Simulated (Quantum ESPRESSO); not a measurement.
Single-point calculation of Ni₃Ge (part 1 of 2)

The run: single-point calculation of Ni₃Ge (P1, 4 atoms in the cell). Method and program: Kohn-Sham DFT of a periodic cell, PBEsol, GBRV 1.5 PBEsol, spin-polarised (Quantum ESPRESSO 7.5).

The structure derives from a Materials Project entry.

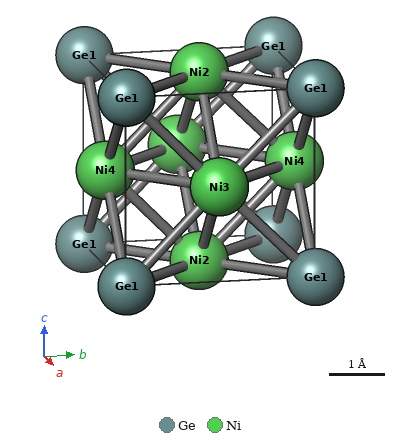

**Figure 1.** The input geometry (ball-and-stick view of the cell of the calculation, seen slightly off an axis; atoms are numbered from 1 in the order of the input). Near neighbours in the crystal (not all of them lie inside the picture): Ge has 12 Ni at 2.47 to 2.52 Å; Ni has 4 Ge at 2.47 to 2.52 Å and 8 Ni at 2.47 to 2.52 Å.

The input:
```
&CONTROL
  calculation = 'scf'
  prefix = 'pwscf'
  outdir = './tmp'
  pseudo_dir = './pseudo'
  tprnfor = .true.
  tstress = .true.
  disk_io = 'nowf'
/
&SYSTEM
  ibrav = 0
  nat = 4
  ntyp = 2
  ecutwfc = 22
  ecutrho = 360
  nbnd = 48
  occupations = 'smearing'
  smearing = 'mv'
  degauss = 0.00367493
  nspin = 2
  starting_magnetization(1) = 0
  starting_magnetization(2) = 0.0556
/
&ELECTRONS
  conv_thr = 8d-10
  electron_maxstep = 120
  mixing_beta = 0.3
/
ATOMIC_SPECIES
Ge    72.6300 ge_pbesol_v1.4.uspp.F.UPF
Ni    58.6934 ni_pbesol_v1.4.uspp.F.UPF
CELL_PARAMETERS angstrom
   3.5303341067    0.0000000000    0.0000000000
   0.0000000000    3.5303341067    0.0000000000
   0.0000000000    0.0000000000    3.5303341067
ATOMIC_POSITIONS crystal
Ge    -0.0015770000    0.0060320000   -0.0018790000
Ni     0.5016660000    0.5010770000   -0.0010590000
Ni    -0.0058270000    0.4982680000    0.5001050000
Ni     0.4965640000    0.0054070000    0.5002860000
K_POINTS automatic
3 3 3 0 0 0
```

Machine: 1 thread of Arm Neoverse V1, 24 GiB of memory available, shared host.

Run as:
```bash
OMP_NUM_THREADS=1 pw.x -in pw.in > pw.out
```

What the program printed:
```
This program is part of the open-source Quantum ESPRESSO suite
     for quantum simulation of materials; please cite
         "P. Giannozzi et al., J. Phys.:Condens. Matter 21 395502 (2009);
         "P. Giannozzi et al., J. Phys.:Condens. Matter 29 465901 (2017);
         "P. Giannozzi et al., J. Chem. Phys. 152 154105 (2020);
          URL
     in publications or presentations arising from this work. More details at

     G-vector sticks info
     --------------------
     sticks:   dense  smooth     PW     G-vecs:    dense   smooth      PW
     Sum        1281     305     97                34265     4139     739

     Using Slab Decomposition

     bravais-lattice index     =            0
     lattice parameter (alat)  =       6.6714  a.u.
     unit-cell volume          =     296.9231 (a.u.)^3
     number of atoms/cell      =            4
     number of atomic types    =            2
     number of electrons       =        68.00
     number of Kohn-Sham states=           48
     kinetic-energy cutoff     =      22.0000  Ry
     charge density cutoff     =     360.0000  Ry
     scf convergence threshold =      8.0E-10
     mixing beta               =       0.3000
     number of iterations used =            8  plain     mixing
     Exchange-correlation= SLA  PW   PSX  PSC
                           (   1   4  10   8   0   0   0)

     celldm(1)=   6.671365  celldm(2)=   0.000000  celldm(3)=   0.000000
     celldm(4)=   0.000000  celldm(5)=   0.000000  celldm(6)=   0.000000

     crystal axes: (cart. coord. in units of alat)
               a(1) = (   1.000000   0.000000   0.000000 )
               a(2) = (   0.000000   1.000000   0.000000 )
               a(3) = (   0.000000   0.000000   1.000000 )

     reciprocal axes: (cart. coord. in units 2 pi/alat)
               b(1) = (  1.000000  0.000000  0.000000 )
               b(2) = (  0.000000  1.000000  0.000000 )
               b(3) = (  0.000000  0.000000  1.000000 )

     PseudoPot. # 1 for Ge read from file:
     ge_pbesol_v1.4.uspp.F.UPF
     Pseudo is Ultrasoft + core correction, Zval = 14.0
     Generated by new atomic code, or converted to UPF format
     Using radial grid of  873 points,  6 beta functions with:
                l(1) =   0
                l(2) =   0
                l(3) =   1
                l(4) =   1
                l(5) =   2
                l(6) =   2
     Q(r) pseudized with  8 coefficients,  rinner =    1.400   1.400   1.400
                                                       1.400   1.400

     PseudoPot. # 2 for Ni read from file:
     ni_pbesol_v1.4.uspp.F.UPF
     Pseudo is Ultrasoft + core correction, Zval = 18.0
     Generated by new atomic code, or converted to UPF format
     Using radial grid of  865 points,  6 beta functions with:
                l(1) =   0
                l(2) =   0
                l(3) =   1
                l(4) =   1
                l(5) =   2
                l(6) =   2
     Q(r) pseudized with 10 coefficients,  rinner =    0.980   0.980   0.980
                                                       0.980   0.980

     atomic species   valence    mass     pseudopotential
     Ge               14.00    72.63000     Ge( 1.00)
     Ni               18.00    58.69340     Ni( 1.00)

     Starting magnetic structure
     atomic species   magnetization
     Ge              0.000
     Ni              0.056

     No symmetry found

   Cartesian axes

     site n.     atom                  positions (alat units)
         1        Ge     tau(   1) = (  -0.0015770   0.0060320  -0.0018790  )
         2        Ni     tau(   2) = (   0.5016660   0.5010770  -0.0010590  )
         3        Ni     tau(   3) = (  -0.0058270   0.4982680   0.5001050  )
         4        Ni     tau(   4) = (   0.4965640   0.0054070   0.5002860  )

     number of k points=    14  Marzari-Vanderbilt smearing, width (Ry)=  0.0037
                       cart. coord. in units 2pi/alat
        k(    1) = (   0.0000000   0.0000000   0.0000000), wk =   0.0370370
        k(    2) = (   0.0000000   0.0000000   0.3333333), wk =   0.0740741
        k(    3) = (   0.0000000   0.3333333   0.3333333), wk =   0.0740741
        k(    4) = (   0.3333333   0.3333333   0.3333333), wk =   0.0740741
        k(    5) = (   0.3333333   0.0000000   0.0000000), wk =   0.0740741
        k(    6) = (   0.0000000   0.3333333   0.0000000), wk =   0.0740741
        k(    7) = (   0.0000000  -0.3333333   0.3333333), wk =   0.0740741
        k(    8) = (   0.3333333   0.0000000  -0.3333333), wk =   0.0740741
        k(    9) = (  -0.3333333   0.0000000  -0.3333333), wk =   0.0740741
        k(   10) = (   0.3333333  -0.3333333   0.0000000), wk =   0.0740741
        k(   11) = (  -0.3333333  -0.3333333   0.0000000), wk =   0.0740741
        k(   12) = (  -0.3333333  -0.3333333   0.3333333), wk =   0.0740741
        k(   13) = (  -0.3333333   0.3333333  -0.3333333), wk =   0.0740741
        k(   14) = (   0.3333333  -0.3333333  -0.3333333), wk =   0.0740741

     Dense  grid:    34265 G-vectors     FFT dimensions: (  45,  45,  45)

     Smooth grid:     4139 G-vectors     FFT dimensions: (  20,  20,  20)

     Check: negative core charge=   -0.000006
     Generating pointlists ...
     new r_m :   0.2888 (alat units)  1.9270 (a.u.) for type    1
     new r_m :   0.2888 (alat units)  1.9270 (a.u.) for type    2

     Initial potential from superposition of free atoms

     starting charge      61.9992, renormalised to      68.0000
     Starting wfcs are   48 randomized atomic wfcs

     Self-consistent Calculation

     iteration #  1     ecut=    22.00 Ry     beta= 0.30
     Davidson diagonalization with overlap
     ethr =  1.00E-02,  avg # of iterations =  6.1

     total energy              =   -1215.81764324 Ry
     estimated scf accuracy    <      92.37097268 Ry

     total magnetization       =     0.44 Bohr mag/cell
     absolute magnetization    =     0.66 Bohr mag/cell

     iteration #  2     ecut=    22.00 Ry     beta= 0.30
     Davidson diagonalization with overlap
     ethr =  1.00E-02,  avg # of iterations =  3.0

     total energy              =   -1234.97124548 Ry
     estimated scf accuracy    <      12.17838813 Ry

     total magnetization       =     0.67 Bohr mag/cell
     absolute magnetization    =     0.67 Bohr mag/cell

     iteration #  3     ecut=    22.00 Ry     beta= 0.30
     Davidson diagonalization with overlap
     ethr =  1.00E-02,  avg # of iterations =  2.0

     total energy              =   -1236.15338273 Ry
     estimated scf accuracy    <       0.67831589 Ry

     total magnetization       =     0.59 Bohr mag/cell
     absolute magnetization    =     0.67 Bohr mag/cell

     iteration #  4     ecut=    22.00 Ry     beta= 0.30
     Davidson diagonalization with overlap
     ethr =  9.98E-04,  avg # of iterations =  2.9

     total energy              =   -1236.27963523 Ry
     estimated scf accuracy    <       0.03178551 Ry

     total magnetization       =     0.59 Bohr mag/cell
     absolute magnetization    =     0.66 Bohr mag/cell

     iteration #  5     ecut=    22.00 Ry     beta= 0.30
     Davidson diagonalization with overlap
     ethr =  4.67E-05,  avg # of iterations =  2.7

     WARNING: integrated charge=    68.00005575, expected=    68.00000000

     total energy              =   -1236.27953300 Ry
     estimated scf accuracy    <       0.01201123 Ry

     total magnetization       =     0.59 Bohr mag/cell
     absolute magnetization    =     0.64 Bohr mag/cell

     iteration #  6     ecut=    22.00 Ry     beta= 0.30
     Davidson diagonalization with overlap
     ethr =  1.77E-05,  avg # of iterations =  1.2
     Minimization algorithm failed to find Fermi energy: reverting to bisection
     Possible cause: smearing is larger than the electronic band-gap.

     WARNING: integrated charge=    68.00006483, expected=    68.00000000

     total energy              =   -1236.27938484 Ry
     estimated scf accuracy    <       0.01779890 Ry

     total magnetization       =     0.59 Bohr mag/cell
     absolute magnetization    =     0.63 Bohr mag/cell

     iteration #  7     ecut=    22.00 Ry     beta= 0.30
     Davidson diagonalization with overlap
     ethr =  1.77E-05,  avg # of iterations =  1.0
     Minimization algorithm failed to find Fermi energy: reverting to bisection
     Possible cause: smearing is larger than the electronic band-gap.

     WARNING: integrated charge=    68.00002595, expected=    68.00000000

     total energy              =   -1236.28079601 Ry
     estimated scf accuracy    <       0.00034026 Ry

     total magnetization       =     0.59 Bohr mag/cell
     absolute magnetization    =     0.62 Bohr mag/cell

     iteration #  8     ecut=    22.00 Ry     beta= 0.30
     Davidson diagonalization with overlap
     ethr =  5.00E-07,  avg # of iterations =  2.3
     Minimization algorithm failed to find Fermi energy: reverting to bisection
     Possible cause: smearing is larger than the electronic band-gap.

     WARNING: integrated charge=    68.00001180, expected=    68.00000000

     total energy              =   -1236.28084917 Ry
     estimated scf accuracy    <       0.00042851 Ry

     total magnetization       =     0.59 Bohr mag/cell
     absolute magnetization    =     0.62 Bohr mag/cell

     iteration #  9     ecut=    22.00 Ry     beta= 0.30
     Davidson diagonalization with overlap
     ethr =  5.00E-07,  avg # of iterations =  1.0
     Minimization algorithm failed to find Fermi energy: reverting to bisection
     Possible cause: smearing is larger than the electronic band-gap.

     total energy              =   -1236.28085731 Ry
     estimated scf accuracy    <       0.00010023 Ry

     total magnetization       =     0.59 Bohr mag/cell
     absolute magnetization    =     0.62 Bohr mag/cell

     iteration # 10     ecut=    22.00 Ry     beta= 0.30
     Davidson diagonalization with overlap
     ethr =  1.47E-07,  avg # of iterations =  1.6
     Minimization algorithm failed to find Fermi energy: reverting to bisection
     Possible cause: smearing is larger than the electronic band-gap.

     total energy              =   -1236.28087022 Ry
     estimated scf accuracy    <       0.00000892 Ry

     total magnetization       =     0.59 Bohr mag/cell
     absolute magnetization    =     0.61 Bohr mag/cell

     iteration # 11     ecut=    22.00 Ry     beta= 0.30
     Davidson diagonalization with overlap
     ethr =  1.31E-08,  avg # of iterations =  2.0
     Minimization algorithm failed to find Fermi energy: reverting to bisection
     Possible cause: smearing is larger than the electronic band-gap.

     total energy              =   -1236.28087405 Ry
     estimated scf accuracy    <       0.00000026 Ry

     total magnetization       =     0.59 Bohr mag/cell
     absolute magnetization    =     0.61 Bohr mag/cell

     iteration # 12     ecut=    22.00 Ry     beta= 0.30
     Davidson diagonalization with overlap
     ethr =  3.79E-10,  avg # of iterations =  1.3
     Minimization algorithm failed to find Fermi energy: reverting to bisection
     Possible cause: smearing is larger than the electronic band-gap.

     total energy              =   -1236.28087507 Ry
     estimated scf accuracy    <       0.00000003 Ry

     total magnetization       =     0.59 Bohr mag/cell
     absolute magnetization    =     0.61 Bohr mag/cell

     iteration # 13     ecut=    22.00 Ry     beta= 0.30
     Davidson diagonalization with overlap
     ethr =  4.93E-11,  avg # of iterations =  2.0
     Minimization algorithm failed to find Fermi energy: reverting to bisection
     Possible cause: smearing is larger than the electronic band-gap.

     total energy              =   -1236.28087555 Ry
     estimated scf accuracy    <          4.1E-09 Ry

     total magnetization       =     0.59 Bohr mag/cell
     absolute magnetization    =     0.61 Bohr mag/cell

     iteration # 14     ecut=    22.00 Ry     beta= 0.30
     Davidson diagonalization with overlap
     ethr =  6.01E-12,  avg # of iterations =  2.0
     Minimization algorithm failed to find Fermi energy: reverting to bisection
     Possible cause: smearing is larger than the electronic band-gap.

     total energy              =   -1236.28087578 Ry
     estimated scf accuracy    <          1.0E-09 Ry

     total magnetization       =     0.59 Bohr mag/cell
     absolute magnetization    =     0.61 Bohr mag/cell

     iteration # 15     ecut=    22.00 Ry     beta= 0.30
     Davidson diagonalization with overlap
     ethr =  1.54E-12,  avg # of iterations =  2.0
     Minimization algorithm failed to find Fermi energy: reverting to bisection
     Possible cause: smearing is larger than the electronic band-gap.

     Magnetic moment per site  (integrated on atomic sphere of radius R)
     atom   1 (R=0.289)  charge= 11.9547  magn=  0.0379
     atom   2 (R=0.289)  charge= 16.7836  magn=  0.1709
     atom   3 (R=0.289)  charge= 16.7841  magn=  0.1713
     atom   4 (R=0.289)  charge= 16.7836  magn=  0.1717

     End of self-consistent calculation

 ------ SPIN UP ------------

          k = 0.0000 0.0000 0.0000 (   485 PWs)   bands (ev):

   -88.4625 -88.2152 -88.2147 -48.0871 -48.0841 -48.0808 -47.7542 -47.7534
   -47.7516 -47.3807 -47.3776 -47.3774  -7.1307  -7.1306  -7.1305  -6.9894
    -6.9892   5.7726  13.6722  13.8854  13.8946  13.8950  14.7386  14.7400
    16.6625  16.6676  16.6739  17.3232  17.3299  17.3331  17.9038  17.9092
    19.2664  19.7088  19.7099  19.7242  22.3513  25.5380  25.5405  28.7931
    28.7945  28.7951  31.8441  31.8456  31.8469  34.1766  34.1775  34.1786

          k = 0.0000 0.0000 0.3333 (   506 PWs)   bands (ev):

   -88.4319 -88.3774 -88.3227 -48.2246 -48.2132 -48.1237 -48.0026 -47.9979
   -47.8070 -47.8055 -47.6749 -47.6732  -7.2785  -7.2784  -7.1922  -7.0829
    -7.0770   6.9160  11.6538  13.9772  13.9788  14.2096  14.2865  15.2203
    15.6128  15.6343  15.7018  16.5655  16.5740  16.8442  16.8639  17.5067
    17.8244  19.6014  20.2720  20.2743  22.9722  25.1042  25.4322  25.4411
    26.2179  29.2135  30.5110  32.2206  32.2219  34.4296  37.5576  37.5736

          k = 0.0000 0.3333 0.3333 (   519 PWs)   bands (ev):

   -88.5093 -88.4314 -88.3372 -48.3421 -48.2533 -48.2033 -48.0956 -48.0754
   -48.0314 -48.0232 -47.7803 -47.7384  -7.3013  -7.2764  -7.2322  -7.2305
    -7.1447   7.9117  12.3341  12.6541  13.9190  14.5350  14.6235  14.6927
    14.8152  14.9439  15.7903  15.9151  16.4547  16.5156  16.7135  16.7446
    17.2054  17.5652  19.1891  20.7820  22.0745  24.2059  26.6892  27.4763
    28.2335  28.7136  31.0738  31.1085  31.9233  32.7582  34.9668  37.4956

          k = 0.3333 0.3333 0.3333 (   525 PWs)   bands (ev):

   -88.5079 -88.4050 -88.4030 -48.3191 -48.2362 -48.2349 -48.1652 -48.1432
   -48.1413 -47.9386 -47.9322 -47.8090  -7.3020  -7.3020  -7.2506  -7.2216
    -7.2214   8.6663  12.4280  13.5890  13.5932  14.1658  14.6976  14.7153
    14.8466  14.8552  15.3616  15.7782  16.1681  16.1834  16.4896  16.4996
    17.7130  17.9263  18.5562  18.5601  20.3295  23.1658  23.1707  26.2181
    31.0336  31.4491  31.4501  35.3919  35.3936  36.6515  37.1534  38.4708

          k = 0.3333 0.0000 0.0000 (   506 PWs)   bands (ev):
```

Cost: the PBEsol single point behind this (4 atoms in its input) took 28 s (wall time) on one thread of Arm Neoverse V1. The machine was shared with other jobs.
